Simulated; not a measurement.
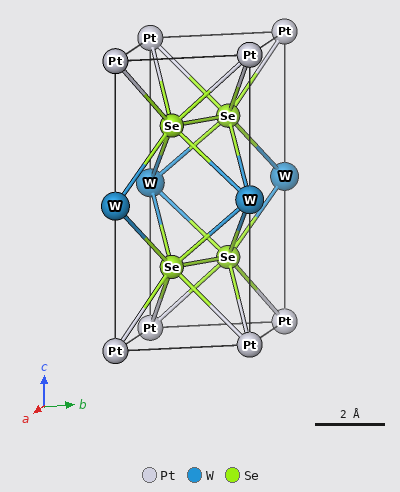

The structure as given in the input (ball-and-stick view of the cell of the calculation, seen slightly off an axis).

PtWSe$_{4}$: single-point calculation

PtWSe$_{4}$ (P6/mmm, 6 atoms in the cell), computed with DFT PBE, scalar-relativistic, plane waves, PAW, no spin polarisation.

The structure was made by a generator, so it may or may not be a known phase. Figures and captions count atoms from 1; the log counts them from 0 in places.

**Input file**
```yaml
crystal:
  lattice:
    - [4.04173522, 0.0, 0.0]
    - [-2.02086761, 3.50024538, 0.0]
    - [0.0, 0.0, 8.53925837]
  atoms:
    - { symbol: Pt, position: [0.0, 0.0, 0.0] }
    - { symbol: W, position: [0.0, 0.0, 0.5] }
    - { symbol: Se, position: [0.33333333, 0.66666667, 0.74380201] }
    - { symbol: Se, position: [0.33333333, 0.66666667, 0.25619799] }
    - { symbol: Se, position: [0.66666667, 0.33333333, 0.74380201] }
    - { symbol: Se, position: [0.66666667, 0.33333333, 0.25619799] }
basis:
  ecutwfc: 420
kpoints:
  mp_grid: { grid: [6, 6, 2] }
hamiltonian:
  xc: pbe
scf:
  occupations: { method: gaussian, width: 0.1 }
  lower_state_search: "off"
output:
  forces: true
  stress: true
  eigenvalues: true
```

Machine: 1 thread of Intel Xeon @ 2.50GHz (Skylake/Cascade Lake), 189 GiB of memory available, shared host.

Launched with:
```bash
dft run input.yaml --threads 1 --pin off --max-ram 2560MiB --backend cpu --events-out ev --progress --plain --runs-dir out
```

**Log**
```
Engine: dft, x86_64-unknown-linux-gnu
Pseudopotentials: kind: paw
Pseudopotential: Pt, paw, valence charge 18, recommended cutoff 420 eV (normal), Pt.paw
Pseudopotential: W, paw, valence charge 14, recommended cutoff 420 eV (normal), W.paw
Pseudopotential: Se, paw, valence charge 16, recommended cutoff 420 eV (normal), Se.paw
Functional definition: PBE
  parameter kappa = 0.804
  parameter beta = 0.06672455060314922
  exchange = pbe_x(kappa = kappa, mu = beta*pi^2/3)
  correlation = pbe_c(beta = beta)
Crystal: 6 atoms, lattice volume = 120.805 Å³
Basis set: ecut = 420 eV, 2381 PW (Γ), exchange–correlation on 60×60×120 points (8 copies of the dense FFT grid, shifted against one another)
Bands: 58, of which v1, the nominal top of the filled ones, is band 48 counted from 1 (47 counted from 0)
Symmetry: 24 space group operations
Space group: P6/mmm (ITA 191), of the structure as read, at distance tolerance 4.9e-5 Å
k-points: 14 of 72
Non-local potential: Pt, projectors of the file, l = 0: 3, l = 1: 2, l = 2: 2, l = 3: 1
Non-local potential: W, projectors of the file, l = 0: 3, l = 1: 2, l = 2: 2, l = 3: 1
Non-local potential: Se, projectors of the file, l = 0: 2, l = 1: 2, l = 2: 3, l = 3: 1
PAW form: soft (Blöchl's): semilocal exchange-correlation on the pseudo side does not see the compensation charge
PAW one-centre angular grid: Pt, 590 points (default); XC on 64 Gauss nodes
PAW one-centre angular grid: W, 590 points (default); XC on 64 Gauss nodes
PAW one-centre angular grid: Se, 590 points (default); XC on 64 Gauss nodes
Initial density: superposition of atomic densities (neutral atoms: chi_scale 0, normalization atom), corrected by the library's trained network
Initial wavefunctions: pseudopotential atomic-orbital guess
Functional: x = pbe(κ = 0.804, μ = 0.2195149727645171), c = pbe(β = 0.06672455060314922)
SCF iter   1: F=—  HF=-44772.849134 eV  |F-HF|=—  |Δ(HF+E_count)|=         —  Δρ=9.95e-3  dr2=2.08e-1  ethr=1.77e-3  ⟨swp⟩=6.6  Hψ=2824  notcnv=0
preconditioner: auto → Kerker (q_TF=auto, 2.626 Å⁻¹)  [metal: Δε(μ)=0.061 eV  Ē_g=7.869 eV  σ=0.100 eV  W_gap=0.33  n_scr=36 (ndim 8)  ℏωp=21.4 eV  f_vac=0.000  D(μ)=2.95/eV (n_scr^D=22)]
SCF iter   2: F=—  HF=-44772.831732 eV  |F-HF|=—  |Δ(HF+E_count)|=   1.74e-2  Δρ=5.50e-3  dr2=6.28e-2  ethr=2.17e-4  ⟨swp⟩=1.0  Hψ=938  notcnv=0
SCF iter   3: F=—  HF=-44772.822926 eV  |F-HF|=—  |Δ(HF+E_count)|=   8.81e-3  Δρ=1.02e-3  dr2=3.60e-3  ethr=6.55e-5  ⟨swp⟩=1.6  Hψ=799  notcnv=0
SCF iter   4: F=—  HF=-44772.822587 eV  |F-HF|=—  |Δ(HF+E_count)|=   3.39e-4  Δρ=3.93e-4  dr2=5.24e-4  ethr=3.75e-6  ⟨swp⟩=2.4  Hψ=1390  notcnv=0
SCF iter   5: F=—  HF=-44772.822517 eV  |F-HF|=—  |Δ(HF+E_count)|=   7.00e-5  Δρ=1.36e-4  dr2=4.61e-5  ethr=5.46e-7  ⟨swp⟩=2.0  Hψ=1239  notcnv=0
SCF iter   6: F=—  HF=-44772.822534 eV  |F-HF|=—  |Δ(HF+E_count)|=   1.70e-5  Δρ=5.03e-5  dr2=1.26e-5  ethr=4.80e-8  ⟨swp⟩=2.0  Hψ=982  notcnv=0
SCF iter   7: F=—  HF=-44772.822534 eV  |F-HF|=—  |Δ(HF+E_count)|=   1.31e-7  Δρ=2.23e-5  dr2=1.03e-6  ethr=1.31e-8  ⟨swp⟩=2.0  Hψ=885  notcnv=0
SCF iter   8: F=-44772.822534 eV  HF=-44772.822534 eV  |F-HF|=5.16e-9  |Δ(HF+E_count)|=   6.31e-8  Δρ=7.08e-6  dr2=9.67e-8  ethr=1.04e-10  ⟨swp⟩=7.4  Hψ=3509  notcnv=0
SCF 1 converged in 8 iterations: F = -44772.822534 eV  dr2 = 9.67e-8
  greatest PAW one-centre occupation: 1.000 electrons in one spin orbital (limit 2), on the Pt atom at site 0 (counted from 0), in its partial waves of l = 0
SCF converged after 8 iterations
Free energy (F): -44772.822534 eV
Harris-Foulkes:  -44772.822534 eV  (|F-HF|=5.16e-9)
Internal energy: -44772.806248 eV  (E = F + TS)
E sigma→0 (E₀):  -44772.814391 eV
Entropy (-TS):   -0.016286 eV (-2.714 meV/atom)
Fermi energy:    13.665215 eV
--- Per-component energies (eV) ---
  E_band       = -1771.725441
  E_kinetic    = 1562.542529
  E_local      = -11798.748911  (includes V_loc(G=0)·N_el)
  E_nonlocal   = -2164.390119
  E_hartree    = 5555.425820
  E_xc         = -942.294939
  E_vxc        = -930.019288  (∫ρ·V_xc dr)
  E_paw        = -25669.430467  (= ΣΔE_a)
  E_vpaw       = 448.030615  (= ΣTr[D̂ρ^β])
  E_aug_tail   = -0.002309  (compensation charges beyond the density's cutoff)
  E_ewald      = -11315.907852
  E_smearing   = -0.016286  (= −TS)
  E_closure    = 0.000000  (closes the sum)
  Σ components = -44772.822534   (vs F -44772.822534, Δ=0.00e0)
--- Forces (eV/Å), atoms counted from 1 ---
  atom   1  Pt    -0.00000000     0.00000000     0.00000000
  atom   2  W     -0.00000000     0.00000000     0.00000000
  atom   3  Se     0.00000000     0.00000000    -0.52494029
  atom   4  Se     0.00000000     0.00000000     0.52494029
  atom   5  Se    -0.00000000    -0.00000000    -0.52494029
  atom   6  Se    -0.00000000    -0.00000000     0.52494029
  max |Σ_I F_I| component: 3.70e-17 eV/Å
--- Stress (GPa, compression-positive) ---
       21.738329       0.000000       0.000000
        0.000000      21.738329       0.000000
        0.000000       0.000000     -14.636583
  P = ⅓ Tr σ = 9.6134 GPa (96.134 kbar)
--- Band table (eV; the first three rows and the last of 14) ---
  k-point 0: bands = ["-83.0028", "-60.8709", "-37.3173", "-37.2535", "-37.2535", "-35.9475", "-35.9475", "-35.9475", "-35.9475", "-35.8860", "-35.8860", "-35.8860", "-35.8860", "-35.8464", "-35.8464", "-35.8464", "-35.8464", "-35.8455", "-35.8454", "-35.8083", "-35.8083", "-35.8083", "-35.8083", "-35.7696", "-35.7695", "-25.1001", "-25.1001", "-24.9968", "-4.4970", "-4.3033", "4.0608", "4.1667", "5.6264", "6.8826", "6.8826", "7.1297", "7.1297", "7.8440", "10.7971", "10.7971", "10.9606", "12.1714", "12.1714", "12.2994", "12.4362", "12.4362", "12.6276", "12.6276", "13.0888", "13.2327", "13.2327", "13.5907", "14.4676", "16.1263", "16.1263", "17.4120", "18.0558", "21.3840"]
  k-point 1: bands = ["-83.0028", "-60.8709", "-37.3173", "-37.2535", "-37.2535", "-35.9475", "-35.9475", "-35.9475", "-35.9475", "-35.8860", "-35.8860", "-35.8860", "-35.8860", "-35.8464", "-35.8464", "-35.8464", "-35.8464", "-35.8454", "-35.8454", "-35.8083", "-35.8083", "-35.8083", "-35.8083", "-35.7696", "-35.7695", "-25.1001", "-25.1001", "-24.9968", "-4.4403", "-4.3640", "4.0922", "4.1338", "6.2224", "6.7507", "6.9537", "6.9537", "7.0489", "7.0489", "11.2433", "11.2433", "11.2588", "11.2588", "11.8546", "12.3219", "12.3219", "12.4174", "13.0656", "13.0656", "13.8636", "13.8636", "13.8640", "13.9836", "14.1428", "14.5228", "15.3679", "15.3679", "19.7696", "20.8301"]
  k-point 2: bands = ["-83.0028", "-60.8709", "-37.3172", "-37.2542", "-37.2537", "-35.9563", "-35.9563", "-35.9517", "-35.9517", "-35.8912", "-35.8912", "-35.8769", "-35.8769", "-35.8471", "-35.8471", "-35.8445", "-35.8444", "-35.8336", "-35.8335", "-35.8102", "-35.8102", "-35.8076", "-35.8076", "-35.7718", "-35.7718", "-25.1044", "-25.1012", "-24.9960", "-4.2167", "-4.0441", "2.5206", "2.6466", "5.9791", "6.5814", "6.6582", "7.9631", "8.1832", "8.2325", "11.2047", "11.3182", "11.3935", "11.5610", "11.5874", "12.2908", "12.6236", "12.6312", "12.6950", "12.7795", "12.9332", "13.8487", "14.0209", "14.3845", "14.7879", "15.0435", "16.2048", "16.6144", "19.7576", "19.8287"]
  k-point 13: bands = ["-83.0028", "-60.8706", "-37.3170", "-37.2554", "-37.2554", "-35.9891", "-35.9891", "-35.9303", "-35.9303", "-35.9303", "-35.9303", "-35.8506", "-35.8505", "-35.8432", "-35.8431", "-35.8274", "-35.8274", "-35.8274", "-35.8274", "-35.8042", "-35.8042", "-35.7935", "-35.7935", "-35.7934", "-35.7934", "-25.1123", "-25.1123", "-24.9934", "-1.7220", "-1.7220", "-1.7084", "-1.7084", "4.5787", "4.7237", "8.9101", "8.9101", "9.1967", "9.1967", "12.2355", "12.2355", "12.3679", "12.3776", "12.3776", "12.7354", "12.7354", "12.8384", "12.8384", "13.3354", "13.5115", "13.6414", "14.9726", "14.9726", "15.2583", "15.2583", "17.3075", "17.5322", "19.0310", "19.0310"]
```

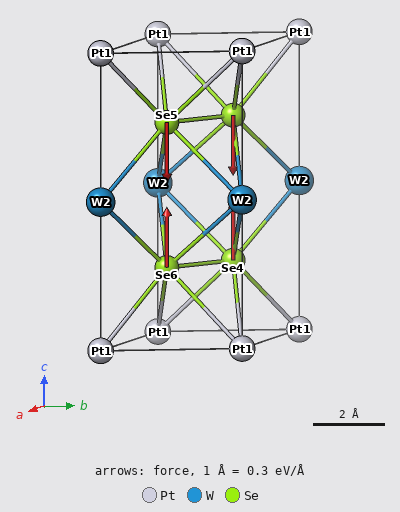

Forces on the atoms as red arrows (ball-and-stick view of the cell of the calculation, seen slightly off an axis; atoms are numbered from 1 in the order of the input). The largest act on all 4 Se atoms (0.52 eV/Å). The geometry is not a stationary point of this energy.

**Results in brief**

| quantity | value |
| --- | --- |
| outcome | converged |
| space group (tolerance 0.01 Å) | P6/mmm (191) |
| electrons treated | 96 |
| free energy | −44772.8225 eV |
| Fermi energy | 13.665 eV |
| gap on the k-point mesh | none (metallic) |
| pressure | 9.61 GPa |
| largest force (length of the vector) | 0.525 eV/Å |
| wall time | 12 s |
| peak memory | 0.45 GiB |

Spin–orbit coupling is left out, which matters for Pt and W.
